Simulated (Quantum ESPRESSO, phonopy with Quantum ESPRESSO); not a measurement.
# PbF2 (Fluorocronite): linear response and finite displacements, part 3 of 4

Wanted: force constants of PbF2 (Fluorocronite) by two methods.

Quantum ESPRESSO 7.5; DFT LDA, scalar-relativistic, plane waves, PseudoDojo norm-conserving pseudopotentials.

So far. Step 8 (Sums over the zone): At 300 K the heat capacity has reached 94 % of the Dulong-Petit value. Step 9 (Zone-centre analysis): The rule moves no optical mode by more than 0.1 cm⁻¹. The relaxed cell has a = 5.811 Å (conventional setting).

The database entry behind the starting cell differs from later determinations by our own check (0.1 to 0.3 % short, probably kX units), so it need not match the best structure at ambient conditions.

### Step 10. Sum rules set otherwise (asr no)

Without the rule the raw error of the acoustic modes shows.

File dynmat.in:

```
&input
   fildyn = 'x.dyn1'
   asr = 'no'
   fileig = 'dynmat.eig'
   lperm = .true.
/
```

Run with:

```console
> dynmat.x -in dynmat.in > dynmat.out
```

Numbers of over 12 decimals in the logs are rounded to 6 here.

Output:

```text
[banner, memory and clock lines left out]
Program DYNMAT v.7.5

     Reading Dynamical Matrix from file x.dyn1
     ...Force constants read
     ...epsilon and Z* read
     A direction for q was not specified:TO-LO splitting will be absent

     Polarizability (A^3 units)
     multiply by 0.551054 for Clausius-Mossotti correction
         9.541510    0.000000   -0.000000
         0.000000    9.541510   -0.000000
         0.000000   -0.000000    9.541510

     IR activities are in (D/A)^2/amu units

# mode   [cm-1]    [THz]      IR
    1     -0.97   -0.0290    0.0000
    2     -0.97   -0.0290    0.0000
    3     -0.97   -0.0290    0.0000
    4    131.26    3.9351    7.4781
    5    131.26    3.9351    7.4781
    6    131.26    3.9351    7.4781
    7    261.79    7.8483    0.0000
    8    261.79    7.8483    0.0000
    9    261.79    7.8483    0.0000

Electronic dielectric permittivity tensor (relative, adimensional)
         3.444114    0.000000   -0.000000
         0.000000    3.444114   -0.000000
         0.000000   -0.000000    3.444114

 ... with zone-center polar mode contributions
        22.314505   -0.000000   -0.000000
        -0.000000   22.314505   -0.000000
        -0.000000   -0.000000   22.314505

[end of the log left out, with the tail of the file of modes that dynmat.x writes under the same name]
```

Run time: 0.57 s. Hardware: 1 thread of Intel Xeon 6975P-C (Granite Rapids), shared host.

Zone-centre frequencies as printed; negative means imaginary. Modes:

```
mode  frequency (cm⁻¹)
   1             -0.97
   2             -0.97
   3             -0.97
   4             131.3
   5             131.3
   6             131.3
   7             261.8
   8             261.8
   9             261.8
```

Against the first rule no mode moves by more than 1.0 cm⁻¹.

### Step 11. Sum rules set otherwise (asr crystal)

The rule can be imposed in more than one way; the choices should agree where the raw error is small.

File dynmat.in:

```
&input
   fildyn = 'x.dyn1'
   asr = 'crystal'
   fileig = 'dynmat.eig'
   lperm = .true.
/
```

Run with:

```console
> dynmat.x -in dynmat.in > dynmat.out
```

Output:

```text
[banners, grids, parts of the stress and lines that vanish by symmetry left out]
[banner, memory and clock lines left out]
Program DYNMAT v.7.5

     Reading Dynamical Matrix from file x.dyn1
     ...Force constants read
     ...epsilon and Z* read
     Acoustic Sum Rule: || Z*(ASR) - Z*(orig)|| =    1.001598E-03
     Acoustic Sum Rule: ||dyn(ASR) - dyn(orig)||=    1.740265E-05
     A direction for q was not specified:TO-LO splitting will be absent

     Polarizability (A^3 units)
     multiply by 0.551054 for Clausius-Mossotti correction
         9.541510    0.000000   -0.000000
         0.000000    9.541510   -0.000000
[...]
IR activities are in (D/A)^2/amu units

# mode   [cm-1]    [THz]      IR
    1     -0.00   -0.0000    0.0000
    2     -0.00   -0.0000    0.0000
[...]
8    261.79    7.8483    0.0000
    9    261.79    7.8483    0.0000

Electronic dielectric permittivity tensor (relative, adimensional)
[...]
... with zone-center polar mode contributions
[...]
0.000000   22.314664    0.000000
         0.000000    0.000000   22.314664

[end of the log left out, with the tail of the file of modes that dynmat.x writes under the same name]
```

It took 0.57 s on 1 thread.

Zone-centre frequencies as printed; negative means imaginary. Modes:

```
mode  frequency (cm⁻¹)
   1                 0
   2                 0
   3                 0
   4             131.3
   5             131.3
   6             131.3
   7             261.8
   8             261.8
   9             261.8
```

Against the first rule no mode moves by more than 0.1 cm⁻¹.

### Step 12. Modes along a direction of q (1 0 0)

A longitudinal polar mode sets up a macroscopic field that stiffens it; the term hangs on the direction from which q goes to zero.

File dynmat.in:

```
&input
   fildyn = 'x.dyn1'
   asr = 'simple'
   fileig = 'dynmat.eig'
   q(1) = 1.0
   q(2) = 0.0
   q(3) = 0.0
/
```

Run with:

```console
> dynmat.x -in dynmat.in > dynmat.out
```

Output:

```text
[banner, memory and clock lines left out]
Program DYNMAT v.7.5

     Reading Dynamical Matrix from file x.dyn1
     ...Force constants read
     ...epsilon and Z* read

     Polarizability (A^3 units)
     multiply by 0.551054 for Clausius-Mossotti correction
         9.541510    0.000000   -0.000000
         0.000000    9.541510   -0.000000
         0.000000   -0.000000    9.541510

     IR activities are in (D/A)^2/amu units

# mode   [cm-1]    [THz]      IR
    1     -0.00   -0.0000    0.0000
    2      0.00    0.0000    0.0000
    3      0.00    0.0000    0.0000
    4    131.28    3.9357    7.4805
    5    131.28    3.9357    7.4805
    6    261.80    7.8487    0.0000
    7    261.80    7.8487    0.0000
    8    261.80    7.8487    0.0000
    9    334.16   10.0179    7.4805

[end of the log left out, with the tail of the file of modes that dynmat.x writes under the same name]
```

Elapsed: 0.57 s, on 1 thread.

Numbers from this step:

```
highest mode moved by the LO-TO term : 334.2 cm⁻¹
```

Zone-centre frequencies as printed; negative means imaginary. Modes:

```
mode  frequency (cm⁻¹)
   1                 0
   2                 0
   3                 0
   4             131.3
   5             131.3
   6             261.8
   7             261.8
   8             261.8
   9             334.2
```

The field moves one mode, from 131 to 334 cm⁻¹; the others stay.

### Step 13. The dispersion under another sum rule (asr simple)

The sum rule corrects the force constants themselves, so it can shift branches at any wavevector, low ones most.

File matdyn.in:

```
&input
   asr = 'simple'
   flfrc = 'x.fc'
   flfrq = 'x.freq'
   flvec = 'x.modes'
   q_in_band_form = .true.
   q_in_cryst_coord = .true.
/
8
  0.0000000   0.0000000   0.0000000   8  ! GAMMA
 -0.0000000   0.5000000   0.5000000   8  ! X
 -0.0000000   0.6250000   0.3750000   1  ! U
 -0.3750000   0.3750000   0.0000000   8  ! K
  0.0000000   0.0000000   0.0000000   8  ! GAMMA
 -0.0000000   0.5000000   0.0000000   8  ! L
 -0.2500000   0.5000000   0.2500000   8  ! W
 -0.0000000   0.5000000   0.5000000   1  ! X
```

Run with:

```console
> matdyn.x -in matdyn.in > matdyn.out
```

Output:

```text
[banner, memory and clock lines left out]
Program MATDYN v.7.5

 mass for atomic type   1 not given; uses mass from file x.fc
 mass for atomic type   2 not given; uses mass from file x.fc
```

Run time: 0.59 s. Hardware: 1 thread.

At the labelled points the branches move by no more than 0.2 cm⁻¹.

### Step 14. A changed mass

Force constants don't depend on the masses, so an isotope effect costs no new response.

File matdyn.in:

```
&input
   asr = 'crystal'
   flfrc = 'x.fc'
   flfrq = 'x.freq'
   flvec = 'x.modes'
   q_in_band_form = .true.
   q_in_cryst_coord = .true.
   amass(1) = 207.2
   amass(2) = 37.997
/
8
  0.0000000   0.0000000   0.0000000   8  ! GAMMA
 -0.0000000   0.5000000   0.5000000   8  ! X
 -0.0000000   0.6250000   0.3750000   1  ! U
 -0.3750000   0.3750000   0.0000000   8  ! K
  0.0000000   0.0000000   0.0000000   8  ! GAMMA
 -0.0000000   0.5000000   0.0000000   8  ! L
 -0.2500000   0.5000000   0.2500000   8  ! W
 -0.0000000   0.5000000   0.5000000   1  ! X
```

Run with:

```console
> matdyn.x -in matdyn.in > matdyn.out
```

Output:

```text
[banner, memory and clock lines left out]
Program MATDYN v.7.5

 Norm of the difference between old and new effective charges:    6.139e-17

 Norm of the difference between old and new force-constants:   6.15277e-06
```

The job ended after 0.59 s (1 thread).

Matdyn.x, sum rule crystal. The phonon branches at the labelled points (cm⁻¹):

```
    point  branch 1  branch 2  branch 3  branch 4  branch 5  branch 6  branch 7  branch 8  branch 9
        Γ         0         0         0       100       100       185       185       185       254
        X        66        66        97       115       115       127       127       136       239
        U        64        88       100       118       123       130       132       148       212
jump to K        64        88       100       118       123       130       132       148       212
        Γ         0         0         0       100       100       185       185       185       254
        L        50        50       102       102       104       141       166       166       217
        W        69       101       104       104       124       125       125       178       192
        X        66        66        97       115       115       127       127       136       239
```

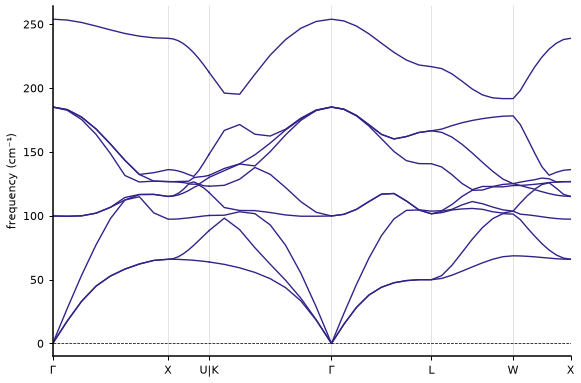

Phonon branches along the path.

The top of the path falls from 338 to 254 cm⁻¹, a ratio of 0.75; a mode of that atom alone would give 0.71.

### Step 15. Forces on displaced supercells

Forces on all atoms of a supercell with one atom moved give a row of the force constants; symmetry keeps the number of cells small.

phonopy's generate_displacements, with the cell and distance of the script printed below, gave the displaced supercells; each was written as a pw.x input.

File disp-001.in:

```
&control
   calculation = 'scf'
   prefix = 'x'
   outdir = './tmp'
   pseudo_dir = './pseudo'
   tprnfor = .true.
/
&system
   ibrav = 0
   nat = 24
   ntyp = 2
   ecutwfc = 84.0
   occupations = 'fixed'
   nbnd = 114
/
&electrons
   conv_thr = 1.0d-10
   mixing_beta = 0.7
   electron_maxstep = 100
/
ATOMIC_SPECIES
 Pb    207.2000  Pb.upf
 F      18.9984  F.upf
CELL_PARAMETERS angstrom
    -5.811057122    0.000000000    5.811057122
     0.000000000    5.811057122    5.811057122
    -5.811057122    5.811057122    0.000000000
ATOMIC_POSITIONS crystal
 Pb     0.002433660   0.000000000   0.000000000
 Pb     0.500000000   0.000000000   0.000000000
 Pb     0.000000000   0.500000000   0.000000000
 Pb     0.500000000   0.500000000   0.000000000
 Pb     0.000000000   0.000000000   0.500000000
 Pb     0.500000000   0.000000000   0.500000000
 Pb     0.000000000   0.500000000   0.500000000
 Pb     0.500000000   0.500000000   0.500000000
 F      0.375000000   0.375000000   0.375000000
 F      0.875000000   0.375000000   0.375000000
 F      0.375000000   0.875000000   0.375000000
 F      0.875000000   0.875000000   0.375000000
 F      0.375000000   0.375000000   0.875000000
 F      0.875000000   0.375000000   0.875000000
 F      0.375000000   0.875000000   0.875000000
 F      0.875000000   0.875000000   0.875000000
 F      0.125000000   0.125000000   0.125000000
 F      0.625000000   0.125000000   0.125000000
 F      0.125000000   0.625000000   0.125000000
 F      0.625000000   0.625000000   0.125000000
 F      0.125000000   0.125000000   0.625000000
 F      0.625000000   0.125000000   0.625000000
 F      0.125000000   0.625000000   0.625000000
 F      0.625000000   0.625000000   0.625000000
K_POINTS automatic
 3 3 3 0 0 0
```

Run with:

```console
> OMP_NUM_THREADS=1 pw.x -in disp-001.in > disp-001.out
```

Output:

```text
[banners, grids, parts of the stress and lines that vanish by symmetry left out]
[banner, memory and clock lines left out]
Program PWSCF v.7.5

[...]
kinetic-energy cutoff     =      84.0000  Ry
     charge density cutoff     =     336.0000  Ry
     scf convergence threshold =      1.0E-10
[...]
Exchange-correlation= SLA  PW   NOGX NOGC
                           (   1   4   0   0   0   0   0)
[...]
4 Sym. Ops. (no inversion) found
[...]
number of k points=     8
[...]
End of self-consistent calculation
[...]
highest occupied, lowest unoccupied level (ev):     5.7412   10.0244
!    total energy              =   -1912.01164892 Ry
[...]
convergence has been achieved in  14 iterations
[...]
atom    1 type  1   force =     0.00319116    0.00000000   -0.00319116
     atom    2 type  1   force =    -0.00177353   -0.00000000    0.00177353
     atom    3 type  1   force =     0.00065432    0.00094258    0.00083042
     atom    4 type  1   force =    -0.00083042   -0.00094258   -0.00065432
     atom    5 type  1   force =    -0.00083042    0.00094258   -0.00065432
     atom    6 type  1   force =     0.00065432   -0.00094258    0.00083042
     atom    7 type  1   force =     0.00011272   -0.00000000   -0.00011272
     atom    8 type  1   force =    -0.00005653   -0.00000000    0.00005653
     atom    9 type  2   force =    -0.00000224    0.00004819    0.00000224
     atom   10 type  2   force =     0.00000091   -0.00005014   -0.00000091
     atom   11 type  2   force =     0.00004997   -0.00000218   -0.00004698
     atom   12 type  2   force =    -0.00018203    0.00000217    0.00018001
     atom   13 type  2   force =     0.00004698   -0.00000218   -0.00004997
     atom   14 type  2   force =    -0.00018001    0.00000217    0.00018203
     atom   15 type  2   force =    -0.00017873    0.00000484    0.00017873
     atom   16 type  2   force =    -0.00011566   -0.00006236    0.00011566
     atom   17 type  2   force =    -0.00017873   -0.00000484    0.00017873
     atom   18 type  2   force =    -0.00011566    0.00006236    0.00011566
     atom   19 type  2   force =    -0.00018203   -0.00000217    0.00018001
     atom   20 type  2   force =     0.00004997    0.00000218   -0.00004698
     atom   21 type  2   force =    -0.00018001   -0.00000217    0.00018203
     atom   22 type  2   force =     0.00004698    0.00000218   -0.00004997
     atom   23 type  2   force =    -0.00000224   -0.00004819    0.00000224
     atom   24 type  2   force =     0.00000091    0.00005014   -0.00000091
     Total force =     0.005932     Total SCF correction =     0.000024

     XML data file, charge density, pseudopotentials, collected wavefunctions
```

The job ended after 14 min (1 thread).

### Step 16. Forces on displaced supercells

disp-002.in, as its differences from disp-001.in of step 15:

```diff
@@ -28,3 +28,3 @@
 ATOMIC_POSITIONS crystal
- Pb     0.002433660   0.000000000   0.000000000
+ Pb     0.000000000   0.000000000   0.000000000
  Pb     0.500000000   0.000000000   0.000000000
@@ -36,3 +36,3 @@
  Pb     0.500000000   0.500000000   0.500000000
- F      0.375000000   0.375000000   0.375000000
+ F      0.377433660   0.375000000   0.375000000
  F      0.875000000   0.375000000   0.375000000
```

Run with:

```console
> OMP_NUM_THREADS=1 pw.x -in disp-002.in > disp-002.out
```

Output:

```text
[banners, grids, parts of the stress and lines that vanish by symmetry left out]
[banner, memory and clock lines left out]
Program PWSCF v.7.5

[...]
kinetic-energy cutoff     =      84.0000  Ry
     charge density cutoff     =     336.0000  Ry
     scf convergence threshold =      1.0E-10
[...]
Exchange-correlation= SLA  PW   NOGX NOGC
                           (   1   4   0   0   0   0   0)
[...]
2 Sym. Ops. (no inversion) found
[...]
number of k points=    10
[...]
End of self-consistent calculation
[...]
highest occupied, lowest unoccupied level (ev):     5.7482   10.0242
!    total energy              =   -1912.01168961 Ry
[...]
convergence has been achieved in  15 iterations
[...]
atom    1 type  1   force =    -0.00000026    0.00004945    0.00000026
[...]
atom   11 type  2   force =     0.00023841    0.00015204    0.00012264
     atom   12 type  2   force =    -0.00011747   -0.00014836   -0.00023719
     atom   13 type  2   force =    -0.00012264    0.00015204   -0.00023841
     atom   14 type  2   force =     0.00023719   -0.00014836    0.00011747
     atom   15 type  2   force =     0.00003015   -0.00000306   -0.00003015
     atom   16 type  2   force =    -0.00006615    0.00000043    0.00006615
     atom   17 type  2   force =     0.00005999   -0.00000063   -0.00005999
     atom   18 type  2   force =     0.00000299    0.00000300   -0.00000299
     atom   19 type  2   force =    -0.00032686    0.00009634   -0.00009690
     atom   20 type  2   force =     0.00010131   -0.00009577    0.00033620
     atom   21 type  2   force =     0.00009690    0.00009634    0.00032686
     atom   22 type  2   force =    -0.00033620   -0.00009577   -0.00010131
     atom   23 type  2   force =     0.00019514   -0.00000272   -0.00019514
     atom   24 type  2   force =    -0.00083059    0.00001308    0.00083059
     Total force =     0.002885     Total SCF correction =     0.000017

     XML data file, charge density, pseudopotentials, collected wavefunctions
```

It took 19 min on 1 thread.

Read from the output:

* gap on the k-mesh: 4.276 eV

(Continued in part 4 of 4.)

[Host names and launcher messages were left out of these logs when they were recorded.]

[Logs are printed without paths, hosts, clocks, repeated set-up lines and the standing remarks that a program may print on its own settings, such as how far it seeks lower states.]

[Hosts, paths, dates, database ids (printed as entryN), source tags and the programs' standing remarks are cut or masked in the printed files.]
